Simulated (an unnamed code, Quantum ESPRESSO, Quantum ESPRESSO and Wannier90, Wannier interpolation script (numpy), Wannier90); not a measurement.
# ZrH: intrinsic spin Hall effect

Wanted: a Wannier model of ZrH with spin–orbit coupling and its spin Hall conductivity.

Method: PBE, plane waves, spinors with spin–orbit coupling; Wannier interpolation, in Quantum ESPRESSO and Wannier90.

## 1. Set-up

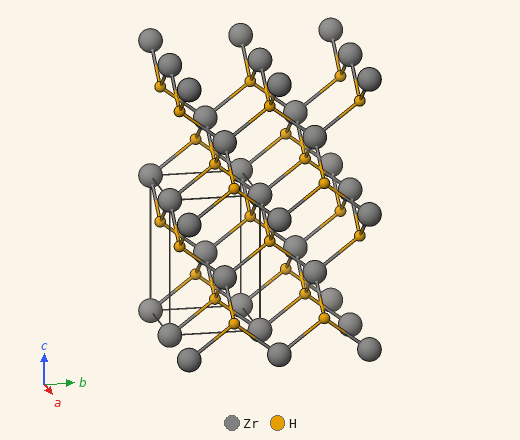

The starting structure, seen slightly off an axis (zirconium grey, hydrogen orange). 2×2×2 cells are drawn. This picture shows the conventional cell, with its axes. Some periodic images of atoms are drawn too.

The cell is taken from the Materials Project. The cell comes from a database of computed structures and need not be a phase that has been made.

## 2. The state with spin–orbit coupling

Without spin–orbit coupling the spin Hall conductivity of a non-magnetic crystal vanishes, so the run uses two-component states. It also sets the energy scale for the windows of the Wannier step.

scf.in

```
&control
  calculation = 'scf', prefix = 'w', outdir = './tmp', pseudo_dir = './pseudo'
/
&system
  ibrav = 0, nat = 2, ntyp = 2
  ecutwfc = 61
  occupations = 'smearing', smearing = 'fd', degauss = 0.003675
  nbnd = 31
  noncolin = .true., lspinorb = .true.
/
&electrons
  conv_thr = 1e-09, mixing_beta = 0.4, mixing_mode = 'plain', electron_maxstep = 100
/
CELL_PARAMETERS angstrom
 -1.64390800 1.64390800 2.50439900
 1.64390800 -1.64390800 2.50439900
 1.64390800 1.64390800 -2.50439900
ATOMIC_SPECIES
 Zr 1.0 Zr.upf
 H 1.0 H.upf
ATOMIC_POSITIONS crystal
 Zr 0.00000000 0.00000000 0.00000000
 H 0.75000000 0.25000000 0.50000000
K_POINTS automatic
 9 9 9 0 0 0
```

Run with:

```sh
$ OMP_NUM_THREADS=1 mpirun -n 2 pw.x -nk 2 -in scf.in > scf.out
```

Log:

```text
[excerpt: banner, timings and solver notes left out]
Program PWSCF v.7.5 starts
     bravais-lattice index     =            0
     lattice parameter (alat)  =       6.4575  a.u.
     unit-cell volume          =     182.6901 (a.u.)^3
     number of atoms/cell      =            2
     number of atomic types    =            2
     number of electrons       =        13.00
     number of Kohn-Sham states=           31
     kinetic-energy cutoff     =      61.0000  Ry
     charge density cutoff     =     244.0000  Ry
     scf convergence threshold =      1.0E-09
     mixing beta               =       0.4000
     number of iterations used =            8  plain     mixing
     Exchange-correlation= PBE
                           (   1   4   3   4   0   0   0)
     Non magnetic calculation with spin-orbit
     celldm(1)=   6.457469  celldm(2)=   0.000000  celldm(3)=   0.000000
     celldm(4)=   0.000000  celldm(5)=   0.000000  celldm(6)=   0.000000
     crystal axes: (cart. coord. in units of alat)
               a(1) = (  -0.481076   0.481076   0.732892 )
               a(2) = (   0.481076  -0.481076   0.732892 )
               a(3) = (   0.481076   0.481076  -0.732892 )
     reciprocal axes: (cart. coord. in units 2 pi/alat)
               b(1) = ( -0.000000  1.039336  0.682229 )
               b(2) = (  1.039336 -0.000000  0.682229 )
               b(3) = (  1.039336  1.039336  0.000000 )
     PseudoPot. # 1 for Zr read from file:
     ./pseudo/Zr.upf
     Pseudo is Norm-conserving + core correction, Zval = 12.0
     Generated using ONCVPSP code by D. R. Hamann
     PseudoPot. # 2 for H  read from file:
     ./pseudo/H.upf
     Pseudo is Norm-conserving, Zval =  1.0
     Generated using ONCVPSP code by D. R. Hamann
     atomic species   valence    mass     pseudopotential
     Zr               12.00     1.00000     Zr( 1.00)
     H                 1.00     1.00000     H ( 1.00)
      8 Sym. Ops. (no inversion) found
   Cartesian axes
     site n.     atom                  positions (alat units)
         1        Zr     tau(   1) = (   0.0000000   0.0000000   0.0000000  )
         2        H      tau(   2) = (   0.0000000   0.4810764   0.3664461  )
     number of k points=    75  Fermi-Dirac smearing, width (Ry)=  0.0037
                       cart. coord. in units 2pi/alat
        k(    1) = (   0.0000000   0.0000000   0.0000000), wk =   0.0013717
        k(    2) = (   0.1154818   0.1154818   0.0000000), wk =   0.0054870
[... cut ...]
    16.4425  16.4493  17.1891  17.2189  19.9861  20.0013  20.7381  20.8320
    22.1698  22.2427  25.3277  25.4017  28.7346  28.7394  31.3988
          k =-0.0000 0.6929-0.0000 (  1478 PWs)   bands (ev):
   -36.6225 -36.6225 -15.9689 -15.9306 -14.3515 -14.2846 -14.0699 -14.0519
     6.7461   6.8360  10.8957  10.9063  11.6002  11.6680  14.5453  14.5553
    15.7755  15.7897  17.8385  17.8543  19.2521  19.2938  20.6097  20.6350
    23.6609  23.6806  24.9796  24.9883  28.4714  28.5205  30.9897
          k = 0.1155 0.8084-0.0000 (  1483 PWs)   bands (ev):
   -36.6205 -36.6205 -15.9731 -15.9374 -14.3343 -14.2766 -14.1037 -14.0899
     6.8530   6.9391  10.3725  10.3774  11.7975  11.8450  14.8505  14.8551
    16.4582  16.4659  18.1030  18.1323  18.7721  18.8117  20.6461  20.7036
    22.5906  22.6421  25.4624  25.5512  29.5781  29.6097  30.9129
          k =-0.0000-0.0000 0.6064 (  1456 PWs)   bands (ev):
   -36.6296 -36.6296 -15.9459 -15.9459 -14.3106 -14.3106 -14.0197 -14.0197
     6.7769   6.7769   9.5289   9.5289  12.1102  12.1102  16.4430  16.4430
    16.4921  16.4921  16.6129  16.6129  21.0110  21.0110  21.1066  21.1066
    21.2922  21.2922  24.8852  24.8852  27.8100  27.8100  32.8918
          k = 0.0000 0.9239-0.0000 (  1452 PWs)   bands (ev):
   -36.6254 -36.6254 -15.9642 -15.9452 -14.3324 -14.3057 -14.0444 -14.0422
     6.8235   6.8681   9.6902   9.6910  12.0422  12.0639  16.1276  16.1444
    16.6302  16.6494  17.1247  17.1499  19.5474  19.5668  21.3288  21.3596
    21.5476  21.5563  25.1299  25.1525  28.5175  28.5372  32.2201
     the Fermi energy is    12.1695 ev
!    total energy              =    -102.45675734 Ry
     estimated scf accuracy    <          1.0E-11 Ry
     smearing contrib. (-TS)   =      -0.00088566 Ry
     internal energy E=F+TS    =    -102.45587168 Ry
     The total energy is F=E-TS. E is the sum of the following terms:
     one-electron contribution =     -20.53223951 Ry
     hartree contribution      =      14.76660009 Ry
     xc contribution           =     -20.74137308 Ry
     ewald contribution        =     -75.94885918 Ry
     convergence has been achieved in   9 iterations
     XML data file, charge density, pseudopotentials, collected wavefunctions
     Called by init_run:
     Called by electrons:
     Called by c_bands:
     Called by *egterg:
     Called by h_psi:
                                        0.00s GPU  (    1429 calls)
     General routines
     Parallel routines
=------------------------------------------------------------------------------=
   JOB DONE.
=------------------------------------------------------------------------------=
=------------------------------------------------------------------------------=
   JOB DONE.
=------------------------------------------------------------------------------=
```

Wall time 58 s (2 MPI ranks of Arm Neoverse V2, shared host).

Read from the output:

```yaml
fermi_energy: 12.17 eV
```

The run, held to time reversal, converged; its Fermi energy lies at 12.17 eV on this program's zero.

## 3. States along a path

A path that lies mostly off the mesh serves as the test of the interpolation.

bands.in

```
&control
  calculation = 'bands', prefix = 'w', outdir = './tmp', pseudo_dir = './pseudo', verbosity = 'low'
/
&system
  ibrav = 0, nat = 2, ntyp = 2
  ecutwfc = 61
  occupations = 'smearing', smearing = 'fd', degauss = 0.003675
  nbnd = 31
  noncolin = .true., lspinorb = .true.
/
&electrons
  conv_thr = 1e-09, mixing_beta = 0.4, mixing_mode = 'plain', electron_maxstep = 100, diago_full_acc = .true.
/
CELL_PARAMETERS angstrom
 -1.64390800 1.64390800 2.50439900
 1.64390800 -1.64390800 2.50439900
 1.64390800 1.64390800 -2.50439900
ATOMIC_SPECIES
 Zr 1.0 Zr.upf
 H 1.0 H.upf
ATOMIC_POSITIONS crystal
 Zr 0.00000000 0.00000000 0.00000000
 H 0.75000000 0.25000000 0.50000000
K_POINTS crystal_b
6
 0.00000000 0.00000000 0.00000000 10
 -0.00000000 0.00000000 0.50000000 10
 0.25000000 0.25000000 0.25000000 10
 0.00000000 0.50000000 -0.00000000 10
 0.00000000 0.00000000 0.00000000 10
 0.50000000 0.50000000 -0.50000000 10
```

Run with:

```sh
$ OMP_NUM_THREADS=1 mpirun -n 2 pw.x -nk 2 -in bands.in > bands.out
```

Log:

```text
[excerpt: banner, timings and solver notes left out]
[banner, memory and clock lines left out]
     bravais-lattice index     =            0
     lattice parameter (alat)  =       6.4575  a.u.
     unit-cell volume          =     182.6901 (a.u.)^3
     number of atoms/cell      =            2
     number of atomic types    =            2
     number of electrons       =        13.00
     number of Kohn-Sham states=           31
     kinetic-energy cutoff     =      61.0000  Ry
     charge density cutoff     =     244.0000  Ry
     Exchange-correlation= PBE
[...]
16.5241  16.5241  16.6343  16.6343  20.9650  20.9650  21.0502  21.0502
    21.2269  21.2269  24.9277  24.9277  27.8266  27.8266  32.8620
          k = 0.0000 0.0000 0.6822 (  1436 PWs)   bands (ev):
   -36.6269 -36.6269 -15.9552 -15.9552 -14.3229 -14.3229 -14.0251 -14.0251
     6.8194   6.8194   9.4834   9.4834  12.1665  12.1665  16.6011  16.6011
    16.7053  16.7053  16.8028  16.8028  20.7067  20.7067  20.8394  20.8394
    20.9307  20.9307  25.1296  25.1296  27.8916  27.8916  32.7345
     XML data file, pseudopotentials, collected wavefunctions
                                        0.00s GPU  (    1309 calls)
                                        0.00s GPU  (    1309 calls)
```

Run time: 31 s. Hardware: 2 MPI ranks.

## 4. States on the Wannier mesh

This interface needs every point of a uniform mesh, without symmetry, and many empty states for the outer window.

nscf.in

```
&control
  calculation = 'nscf', prefix = 'w', outdir = './tmp', pseudo_dir = './pseudo', verbosity = 'low'
/
&system
  ibrav = 0, nat = 2, ntyp = 2
  ecutwfc = 61
  occupations = 'smearing', smearing = 'fd', degauss = 0.003675
  nbnd = 50
  noncolin = .true., lspinorb = .true.
  nosym = .true., noinv = .true.
/
&electrons
  conv_thr = 1e-09, mixing_beta = 0.4, mixing_mode = 'plain', electron_maxstep = 100, diago_full_acc = .true.
/
CELL_PARAMETERS angstrom
 -1.64390800 1.64390800 2.50439900
 1.64390800 -1.64390800 2.50439900
 1.64390800 1.64390800 -2.50439900
ATOMIC_SPECIES
 Zr 1.0 Zr.upf
 H 1.0 H.upf
ATOMIC_POSITIONS crystal
 Zr 0.00000000 0.00000000 0.00000000
 H 0.75000000 0.25000000 0.50000000
K_POINTS crystal
216
 0.0000000000 0.0000000000 0.0000000000 0.00462963
 0.0000000000 0.0000000000 0.1666666667 0.00462963
 0.0000000000 0.0000000000 0.3333333333 0.00462963
 ... (the rest of the uniform mesh)
```

Run with:

```sh
$ OMP_NUM_THREADS=1 mpirun -n 2 pw.x -nk 2 -in nscf.in > nscf.out
```

Log:

```text
[excerpt: banner, timings and solver notes left out]
[banner, memory and clock lines left out]
     bravais-lattice index     =            0
     lattice parameter (alat)  =       6.4575  a.u.
     unit-cell volume          =     182.6901 (a.u.)^3
     number of atoms/cell      =            2
     number of atomic types    =            2
     number of electrons       =        13.00
     number of Kohn-Sham states=           50
     kinetic-energy cutoff     =      61.0000  Ry
     charge density cutoff     =     244.0000  Ry
[...]
Dense  grid:    11675 G-vectors     FFT dimensions: (  36,  36,  36)
     The potential is recalculated from file :
     ./tmp/w.save/charge-density
     Starting wfcs are   22 randomized atomic wfcs +   28 random wfcs
     Band Structure Calculation
     End of band structure calculation
     Number of k-points >= 100: set verbosity='high' to print the bands.
     the Fermi energy is    12.1566 ev
     (compare with:    12.1695 eV, computed in scf)
     XML data file, pseudopotentials, collected wavefunctions
                                        0.00s GPU  (    3742 calls)
                                        0.00s GPU  (    3742 calls)
```

Elapsed: 3.6 min, on 2 MPI ranks; 7.3 min of CPU time.

## 5. Overlaps, projections and spin matrices

Overlaps between neighbouring points give spreads and the position operator; the spin matrices serve the spin current.

pw2wan.in

```
&inputpp
  outdir = './tmp', prefix = 'w', seedname = 'w'
  write_mmn = .true., write_amn = .true., write_spn = .true., spn_formatted = .true.
/
```

Run with:

```sh
$ OMP_NUM_THREADS=1 mpirun -n 2 pw2wannier90.x -in pw2wan.in > pw2wannier90.out
```

Log:

```text
[excerpt: banner, timings and solver notes left out]
[banner, memory and clock lines left out]
     Reading nscf_save data
     ./tmp/w.save/
     IMPORTANT: XC functional enforced from input :
     Exchange-correlation= PBE
                           (   1   4   3   4   0   0   0)
     Any further DFT definition will be discarded
     Please, verify this is what you really want
     Reading collected, re-writing distributed wavefunctions
      Spin CASE ( non-collinear )
  Wannier mode is: standalone
  -----------------
  *** Reading nnkp
  -----------------
[...]
0.000000    0.000000    0.000000  1  1  1    1.000000
[... cut ...]
  *** Compute  A projections
  Number of local k points =      216
  AMN calculated
  ---------------
  *** Compute  M
  ---------------
  Number of local k points =      216
  MMN calculated
  ------------------
  *** Compute  Spin
  ------------------
  Number of local k points =      216
  SPIN calculated
  *** Orbital terms are not computed
  *** SHC terms are not computed
  ----------------
  *** Write bands
  ----------------
  *** Plot info is not printed
  *** Parity info is not printed
  ------------
  *** Stop pp
  ------------
     Internal routines:
     Internal routines:
```

Elapsed: 57 s, on 2 MPI ranks.

## 6. Wannier90

Wannier90 first disentangles the subspace, then fixes the gauge.

w.win

```
num_wann = 20
num_bands = 42
exclude_bands = 1-8
dis_win_max = 43.36
dis_froz_max = 15.17
dis_num_iter = 200
dis_conv_tol = 1e-7
dis_mix_ratio = 0.8
num_iter = 200
conv_tol = 1e-6
conv_window = 4
num_print_cycles = 50
guiding_centres = true
spinors = true
spn_formatted = true
write_u_matrices = true
begin projections
f=0.000000,0.000000,0.000000:s;p;d
f=0.750000,0.250000,0.500000:s
end projections
begin unit_cell_cart
ang
 -1.64390800 1.64390800 2.50439900
 1.64390800 -1.64390800 2.50439900
 1.64390800 1.64390800 -2.50439900
end unit_cell_cart
begin atoms_frac
Zr 0.00000000 0.00000000 0.00000000
H 0.75000000 0.25000000 0.50000000
end atoms_frac
mp_grid = 6 6 6
begin kpoints
 0.0000000000 0.0000000000 0.0000000000
 0.0000000000 0.0000000000 0.1666666667
 0.0000000000 0.0000000000 0.3333333333
 ... (the rest of the uniform mesh)
end kpoints
```

Run with:

```sh
$ OMP_NUM_THREADS=1 mpirun -n 2 wannier90.x w > wannier90.out
```

Log:

```text
[excerpt: banners, tables of k-points and intermediate centres left out]
                                    SYSTEM
                                    ------
                              Lattice Vectors (Ang)
                    a_1    -1.643908   1.643908   2.504399
                    a_2     1.643908  -1.643908   2.504399
                    a_3     1.643908   1.643908  -2.504399
                   Unit Cell Volume:      27.07189  (Ang^3)
                        Reciprocal-Space Vectors (Ang^-1)
                    b_1    -0.000000   1.911051   1.254430
                    b_2     1.911051  -0.000000   1.254430
                    b_3     1.911051   1.911051  -0.000000
 *----------------------------------------------------------------------------*
 |   Site       Fractional Coordinate          Cartesian Coordinate (Ang)     |
 +----------------------------------------------------------------------------+
 | zr   1   0.00000   0.00000   0.00000   |    0.00000   0.00000   0.00000    |
 | h    1   0.75000   0.25000   0.50000   |    0.00000   1.64391   1.25220    |
 *----------------------------------------------------------------------------*
                                ------------
                                K-POINT GRID
                                ------------
             Grid size =  6 x  6 x  6      Total points =  216
 *---------------------------------- MAIN ------------------------------------*
 |  Number of Wannier Functions               :                20             |
 |  Number of Objective Wannier Functions     :                20             |
 |  Number of input Bloch states              :                42             |
[... cut ...]
             <<<      Delta < 1.000E-07  over  3 iterations     >>>
             <<< Disentanglement convergence criteria satisfied >>>
        Final Omega_I    22.21642731 (Ang^2)
 +----------------------------------------------------------------------------+
 Writing checkpoint file w.chk... done
 *------------------------------- WANNIERISE ---------------------------------*
[... further iterations ...]
 Initial State
[... further iterations ...]
    100    -0.616E-01     0.1677196406       29.8374076452      10.10  <-- CONV
    150    -0.146E-01     0.0730295577       27.0716113264      12.60  <-- CONV
    200    -0.590E-03     0.0141704120       26.8897078728      15.11  <-- CONV
 Final State
  WF centre and spread    1  ( -0.032917, -0.012651,  0.922568 )     1.48500259
  WF centre and spread    2  (  0.009572,  0.028641, -0.922997 )     1.48552760
  WF centre and spread    3  (  0.010839,  0.042672, -0.922010 )     1.48473780
  WF centre and spread    4  ( -0.032409, -0.008992,  0.922964 )     1.48427957
  WF centre and spread    5  (  0.662985,  0.650831,  0.031194 )     1.51353251
  WF centre and spread    6  (  0.662487,  0.652455,  0.026030 )     1.51346744
  WF centre and spread    7  ( -0.649925, -0.664546, -0.034023 )     1.51378838
  WF centre and spread    8  ( -0.652104, -0.662434, -0.025748 )     1.51341082
  WF centre and spread    9  ( -0.657868,  0.654243,  0.004171 )     1.51272410
  WF centre and spread   10  ( -0.655943,  0.656752, -0.001682 )     1.51279981
  WF centre and spread   11  (  0.008039,  0.000654,  0.037284 )     1.26658972
  WF centre and spread   12  (  0.014191, -0.000068,  0.037210 )     1.26650998
  WF centre and spread   13  (  0.000513, -0.018581, -0.036912 )     1.26698574
  WF centre and spread   14  ( -0.000424, -0.008552, -0.036702 )     1.26618745
  WF centre and spread   15  ( -0.001098,  0.006777, -0.000505 )     1.22029989
  WF centre and spread   16  ( -0.004792,  0.001294,  0.000295 )     1.21980934
  WF centre and spread   17  (  0.659333, -0.659381, -0.001926 )     1.51331504
  WF centre and spread   18  (  0.659393, -0.659002,  0.000605 )     1.51329814
  WF centre and spread   19  ( -0.000006,  1.643906,  1.252200 )     0.66875395
  WF centre and spread   20  ( -0.000009,  1.643904,  1.252178 )     0.66868803
  Sum of centres and spreads ( -0.000142,  3.287922,  2.504194 )    26.88970788
         Spreads (Ang^2)       Omega I      =    22.216427313
        ================       Omega D      =     0.009531547
                               Omega OD     =     4.663749014
    Final Spread (Ang^2)       Omega Total  =    26.889707873
 Writing checkpoint file w.chk... done
 *---------------------------------------------------------------------------*
 |                               PLOTTING                                    |
 *---------------------------------------------------------------------------*
 *===========================================================================*
 *===========================================================================*
 All done: wannier90 exiting
```

Numbers from this step:

| Quantity | Value |
| --- | --- |
| gauge-invariant spread | 22.22 Å² |
| diagonal spread | 0.009532 Å² |
| off-diagonal spread | 4.664 Å² |
| total spread | 26.89 Å² |

[end of part 1 of 2]

[Logs and program files are shortened in this print: banners, set-up blocks, solver, clock and traceback lines can be left out without a mark of their own.]

[Logs are printed without paths, hosts, clocks, repeated set-up lines and the standing remarks that a program may print on its own settings, such as how far it seeks lower states.]

[Hosts, paths, dates, database ids (printed as entryN), source tags and the programs' standing remarks are cut or masked in the printed files.]

[Where a cell is said to come from a database of computed structures, the database is the Materials Project.]

[Lattice constants of own cells that a recipe calls measured were typed without a cited source.]
